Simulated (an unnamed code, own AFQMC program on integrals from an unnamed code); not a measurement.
# GeNH2 (doublet): quantum Monte Carlo beside coupled cluster at distance Ge1–N2 = 1.732 Å, cc-pVDZ

Aim: compute GeNH2 (doublet) with auxiliary-field quantum Monte Carlo on the same integrals as coupled cluster, and set the energies side by side.

Computed with the unnamed code, Gaussian basis, and an in-house AFQMC program on its integrals; all values are calculated. Level: cc-pVDZ, frozen cores.

The runs, in order: PBE (unrestricted); r2SCAN (unrestricted); PBE0 (unrestricted); B3LYP (unrestricted); wB97M-V (unrestricted); B2PLYP (unrestricted); CCSD(T) on UHF; CCSDT(Q) on UHF; Phaseless AFQMC, CISD trial on UHF; Phaseless AFQMC, single-determinant trial on UHF; Free-projection AFQMC, CISD trial on UHF.

### 1 The geometry

The geometry derives from a PBE0/def2-TZVP stationary point (not a proven minimum). One bond is set to the value named and the two fragments are kept rigid. No spin-orbit coupling is included. The filled d shell of Ge may be among the frozen orbitals whatever the setting's name suggests; the logs give the count.

4 atoms, charge 0, spin multiplicity 2.

Atoms are counted from 1 here; the program's logs count them from 0.

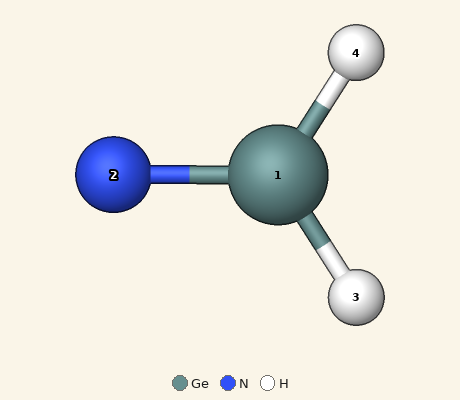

The structure; germanium teal, nitrogen blue, hydrogen white; atoms are numbered from 1 in the order of the file.

### 2 PBE (unrestricted)

in.yaml

```yaml
crystal:
  periodic: [false, false, false]
  atoms:
    - {symbol: Ge, position_ang: [0.000000, 0.000000, 0.254906]}
    - {symbol: N, position_ang: [0.000000, 0.000000, -1.477093]}
    - {symbol: H, position_ang: [0.000000, 1.292510, 1.077857]}
    - {symbol: H, position_ang: [0.000000, -1.292509, 1.077857]}
basis:
  gaussian: {orbitals: cc-pVDZ}
magnetization: {spin_polarized: true, initial_magnetization: 1}
hamiltonian: {xc: {name: PBE}}
output: {orbitals: {seedname: orbitals}}
```

Started as:

```bash
dft run in.yaml --threads 1 --pin off --events-out ev --progress --plain --max-ram 1382MiB
```

What it wrote:

```text
Functional definition: PBE
  name "PBE"
  cite "Perdew, Burke & Ernzerhof, Phys. Rev. Lett. 77, 3865 (1996) doi:10.1103/PhysRevLett.77.3865"
  parent pbe
  parameter kappa = 0.804
  parameter beta = 0.06672455060314922
  exchange = pbe_x(kappa = kappa, mu = beta*pi^2/3)
  correlation = pbe_c(beta = beta)
549 factors; integrals over basis functions are off by at most 1.1e-3 eV
mean field evaluation 1: about -58017.7609 eV, gradient 4.0e1 eV
mean field evaluation 2: about -57910.8504 eV, gradient 1.1e2 eV
mean field evaluation 4: about -58025.4193 eV, gradient 8.9e0 eV
mean field evaluation 8: about -58025.9902 eV, gradient 9.2e-2 eV
mean field evaluation 16: about -58025.9905 eV, gradient 6.0e-5 eV
mean field -58025.99051929 eV, -2132.4158201550 hartree, gradient 2.5e-5 eV, S^2 0.773999; 0 other end points of the search recorded, 0 dependent functions left out
reference -58025.99054564 eV, -2132.4158211234 hartree; 21, 20 occupied and 30, 31 virtual orbitals, 549 factors
Total energy: -58025.99054564 eV, -2132.4158211234 hartree
```

Run time: 0.81 s. Hardware: 1 thread of Intel Xeon 6975P-C (Granite Rapids), shared host.

From the report: ⟨S²⟩ of the determinant 0.774 (pure doublet: 0.75).

### 3 r2SCAN (unrestricted)

in.yaml: that of step 2 with these lines changed.

```diff
@@ -10,3 +10,2 @@
 magnetization: {spin_polarized: true, initial_magnetization: 1}
-hamiltonian: {xc: {name: PBE}}
-output: {orbitals: {seedname: orbitals}}
+hamiltonian: {xc: {name: r2SCAN}}
```

Launched as before.

What it wrote:

```text
Functional definition: r2SCAN
  name "r2SCAN"
  cite "Furness, Kaplan, Ning, Perdew & Sun, J. Phys. Chem. Lett. 11, 8208 (2020) doi:10.1021/acs.jpclett.0c02405"
  cite "Furness, Kaplan, Ning, Perdew & Sun, J. Phys. Chem. Lett. 11, 9248 (2020) doi:10.1021/acs.jpclett.0c03077"
  parent r2scan
  parameter k0 = 0.174
  parameter k1 = 0.065
  parameter a1 = 4.9479
  exchange = r2scan_x(k0 = k0, k1 = k1, a1 = a1)
  correlation = r2scan_c
549 factors; integrals over basis functions are off by at most 1.1e-3 eV
mean field evaluation 1: about -58028.3373 eV, gradient 3.6e1 eV
mean field evaluation 2: about -57949.4814 eV, gradient 1.0e2 eV
mean field evaluation 4: about -58035.0059 eV, gradient 5.8e0 eV
mean field evaluation 8: about -58035.2546 eV, gradient 2.1e-1 eV
mean field evaluation 16: about -58035.2595 eV, gradient 1.3e-4 eV
mean field -58035.25945955 eV, -2132.7564474268 hartree, gradient 1.5e-5 eV, S^2 0.831868; 2 other end points of the search recorded, 0 dependent functions left out
reference -58035.25946808 eV, -2132.7564477403 hartree; 21, 20 occupied and 30, 31 virtual orbitals, 549 factors
Total energy: -58035.25946808 eV, -2132.7564477403 hartree
```

Wall time 1.9 s (1 thread of Intel Xeon 6975P-C (Granite Rapids), shared host).

From the report: ⟨S²⟩ of the determinant 0.832 (pure doublet: 0.75).

### 4 PBE0 (unrestricted)

in.yaml: that of step 3 with these lines changed.

```diff
@@ -10,2 +10,3 @@
 magnetization: {spin_polarized: true, initial_magnetization: 1}
-hamiltonian: {xc: {name: r2SCAN}}
+hamiltonian: {xc: {name: PBE0}}
+output: {orbitals: {seedname: orbitals}}
```

Same command.

What it wrote (excerpt; [...] marks lines left out):

```text
Functional definition: PBE0
  name "PBE0"
  cite "Adamo & Barone, J. Chem. Phys. 110, 6158 (1999) doi:10.1063/1.478522"
  cite "Perdew, Burke & Ernzerhof, Phys. Rev. Lett. 77, 3865 (1996) doi:10.1103/PhysRevLett.77.3865"
  parent pbe
[...]
549 factors; integrals over basis functions are off by at most 1.1e-3 eV
[...]
mean field -58027.37551121 eV, -2132.4667176690 hartree, gradient 2.1e-5 eV, S^2 0.827498; 3 other end points of the search recorded, 0 dependent functions left out
reference -58027.37553120 eV, -2132.4667184037 hartree; 21, 20 occupied and 30, 31 virtual orbitals, 549 factors
Total energy: -58027.37553120 eV, -2132.4667184037 hartree
```

Run time: 1.5 s. Hardware: 1 thread of Intel Xeon 6975P-C (Granite Rapids), shared host.

From the report: ⟨S²⟩ of the determinant 0.827 (pure doublet: 0.75).

### 5 B3LYP (unrestricted)

in.yaml: that of step 4 with these lines changed.

```diff
@@ -10,3 +10,2 @@
 magnetization: {spin_polarized: true, initial_magnetization: 1}
-hamiltonian: {xc: {name: PBE0}}
-output: {orbitals: {seedname: orbitals}}
+hamiltonian: {xc: {name: B3LYP}}
```

The command is unchanged.

What it wrote (excerpt; [...] marks lines left out):

```text
Functional definition: B3LYP
  name "B3LYP"
  cite "Stephens, Devlin, Chabalowski & Frisch, J. Phys. Chem. 98, 11623 (1994) doi:10.1021/j100096a001"
  cite "Becke, Phys. Rev. A 38, 3098 (1988) doi:10.1103/PhysRevA.38.3098"
  cite "Lee, Yang & Parr, Phys. Rev. B 37, 785 (1988) doi:10.1103/PhysRevB.37.785"
  cite "Vosko, Wilk & Nusair, Can. J. Phys. 58, 1200 (1980) doi:10.1139/p80-159"
[...]
549 factors; integrals over basis functions are off by at most 1.1e-3 eV
[...]
mean field -58037.60955144 eV, -2132.8428117108 hartree, gradient 7.1e-5 eV, S^2 0.797574; 3 other end points of the search recorded, 0 dependent functions left out
reference -58037.60973995 eV, -2132.8428186383 hartree; 21, 20 occupied and 30, 31 virtual orbitals, 549 factors
Total energy: -58037.60973995 eV, -2132.8428186383 hartree
```

Run time: 1.3 s. Hardware: 1 thread of Intel Xeon 6975P-C (Granite Rapids), shared host.

From the report: ⟨S²⟩ of the determinant 0.798 (pure doublet: 0.75).

### 6 wB97M-V (unrestricted)

in.yaml: that of step 5 with these lines changed.

```diff
@@ -10,2 +10,3 @@
 magnetization: {spin_polarized: true, initial_magnetization: 1}
-hamiltonian: {xc: {name: B3LYP}}
+hamiltonian: {xc: {name: wB97M-V}}
+output: {orbitals: {seedname: orbitals}}
```

The command is unchanged.

What it wrote (excerpt; [...] marks lines left out):

```text
Functional definition: wB97M-V
  name "wB97M-V"
  cite "Mardirossian & Head-Gordon, J. Chem. Phys. 144, 214110 (2016) doi:10.1063/1.4952647"
  cite "Becke, J. Chem. Phys. 107, 8554 (1997) doi:10.1063/1.475007"
  cite "Vydrov & Van Voorhis, J. Chem. Phys. 133, 244103 (2010) doi:10.1063/1.3521275"
  # Of w^i u^j: cxij and so on, Table III.
[...]
  gx(w, u) = 1 - cx + cx01*u + cx10*w
  gss(w, u) = css00 + css04*u^4 + css10*w + css20*w^2 + css43*w^4*u^3
  gos(w, u) = cos00 + cos10*w + (cos20 + cos21*u)*w^2 + (cos60 + cos61*u)*w^6
[...]
      + integral(e_c_pw_mod_opposite_spin*gos(b97_w_opposite, b97_u_opposite)) + vv10(b, c)
549 factors; integrals over basis functions are off by at most 1.1e-3 eV
152 factors; integrals over basis functions are off by at most 4.0e-6 eV
[...]
mean field -58032.38305178 eV, -2132.6507413908 hartree, gradient 4.4e-5 eV, S^2 0.823331; 3 other end points of the search recorded, 0 dependent functions left out
reference -58032.38308307 eV, -2132.6507425407 hartree; 21, 20 occupied and 30, 31 virtual orbitals, 549 factors
Total energy: -58032.38308307 eV, -2132.6507425407 hartree
```

Wall time 4.3 s (1 thread of Intel Xeon 6975P-C (Granite Rapids), shared host).

From the report: ⟨S²⟩ of the determinant 0.823 (pure doublet: 0.75).

### 7 B2PLYP (unrestricted)

in.yaml: that of step 6 with these lines changed.

```diff
@@ -10,3 +10,3 @@
 magnetization: {spin_polarized: true, initial_magnetization: 1}
-hamiltonian: {xc: {name: wB97M-V}}
-output: {orbitals: {seedname: orbitals}}
+hamiltonian: {xc: {name: B2PLYP}}
+correlation: {electrons: outside_noble_gas}
```

The command is unchanged.

What it wrote (excerpt; [...] marks lines left out):

```text
Functional definition: B2PLYP
  name "B2PLYP"
  cite "Grimme, J. Chem. Phys. 124, 034108 (2006) doi:10.1063/1.2148954"
  cite "Becke, Phys. Rev. A 38, 3098 (1988) doi:10.1103/PhysRevA.38.3098"
  cite "Lee, Yang & Parr, Phys. Rev. B 37, 785 (1988) doi:10.1103/PhysRevB.37.785"
[...]
549 factors; integrals over basis functions are off by at most 1.1e-3 eV
[...]
mean field -58021.31180545 eV, -2132.2438805928 hartree, gradient 3.5e-6 eV, S^2 1.005522; 0 other end points of the search recorded, 0 dependent functions left out
15 core orbitals not correlated: weight in the atoms' cores, before any rotation towards them, 0.995 or more for the frozen orbitals, at most 0.005 for the correlated occupied ones
reference -58021.31192777 eV, -2132.2438850876 hartree; 6, 5 occupied and 30, 31 virtual orbitals, 549 factors
second order -7.60590307 eV of doubles, -0.00000000 eV of singles
Total energy: -58023.36552160 eV, -2132.3193532689 hartree
```

Run time: 1.2 s. Hardware: 1 thread of Intel Xeon 6975P-C (Granite Rapids), shared host.

From the report: ⟨S²⟩ of the determinant 1.006 (pure doublet: 0.75).

### 8 CCSD(T) on UHF

in.yaml: that of step 7 with these lines changed.

```diff
@@ -10,3 +10,2 @@
 magnetization: {spin_polarized: true, initial_magnetization: 1}
-hamiltonian: {xc: {name: B2PLYP}}
-correlation: {electrons: outside_noble_gas}
+correlation: {method: ccsd_t, electrons: outside_noble_gas, hamiltonian_folder: ham}
```

Launched as before.

What it wrote (excerpt; [...] marks lines left out):

```text
Functional definition: HF
  name "HF"
  cite "Fock, Z. Phys. 61, 126 (1930) doi:10.1007/BF01340294"
  parent pbe
[...]
549 factors; integrals over basis functions are off by at most 1.1e-3 eV
[...]
mean field -57983.35874377 eV, -2130.8491313014 hartree, gradient 2.3e-6 eV, S^2 1.379033; 16 other end points of the search recorded, 0 dependent functions left out
determinant -57983.35874377 eV, -2130.8491313014 hartree, with singles and doubles -57989.94676620 eV, -2131.0912366600 hartree
determinant -57982.72622802 eV, -2130.8258867765 hartree, with singles and doubles -57989.89460618 eV, -2131.0893198148 hartree
determinant -57981.48617107 eV, -2130.7803155241 hartree, with singles and doubles -57988.36226652 eV, -2131.0330073708 hartree
determinant -57981.11146297 eV, -2130.7665452551 hartree, with singles and doubles -57986.99547969 eV, -2130.9827788814 hartree
[...]
determinant -57983.35874377 eV, -2130.8491313014 hartree, with singles and doubles -57989.98259776 eV, -2131.0925534456 hartree
determinant -57982.72622802 eV, -2130.8258867765 hartree, with singles and doubles -57989.92478944 eV, -2131.0904290293 hartree
determinant -57982.70595370 eV, -2130.8251417087 hartree, with singles and doubles -57989.94957964 eV, -2131.0913400522 hartree
determinant -57982.70595370 eV, -2130.8251417087 hartree, with singles and doubles -57989.95421991 eV, -2131.0915105789 hartree
15 core orbitals not correlated: weight in the atoms' cores, before any rotation towards them, 0.994 or more for the frozen orbitals, at most 0.006 for the correlated occupied ones
reference -57983.35874377 eV, -2130.8491313014 hartree; 6, 5 occupied and 30, 31 virtual orbitals, 549 factors
second order -5.26715556 eV of doubles, -0.00000000 eV of singles
cycle   1  -6.62385379 eV  change    1.9e-7 eV  update   2.4e-6
perturbative correction -0.24842433 eV, -0.0091294256 hartree
Total energy: -57990.23102189 eV, -2131.1016828642 hartree
```

It took 8.5 s on 1 thread of Intel Xeon 6975P-C (Granite Rapids), shared host.

From the report: ⟨S²⟩ of the determinant 1.379 (pure doublet: 0.75); correlation -6.8723 eV; T1 0.076; largest double amplitude 0.17. The determinant is far from a pure spin state, so its energy mixes those of several spin states (harmless only where they are near-degenerate, as at dissociation).

This run also writes the integrals to the folder ham.

(Part 1 of 2 ends here.)
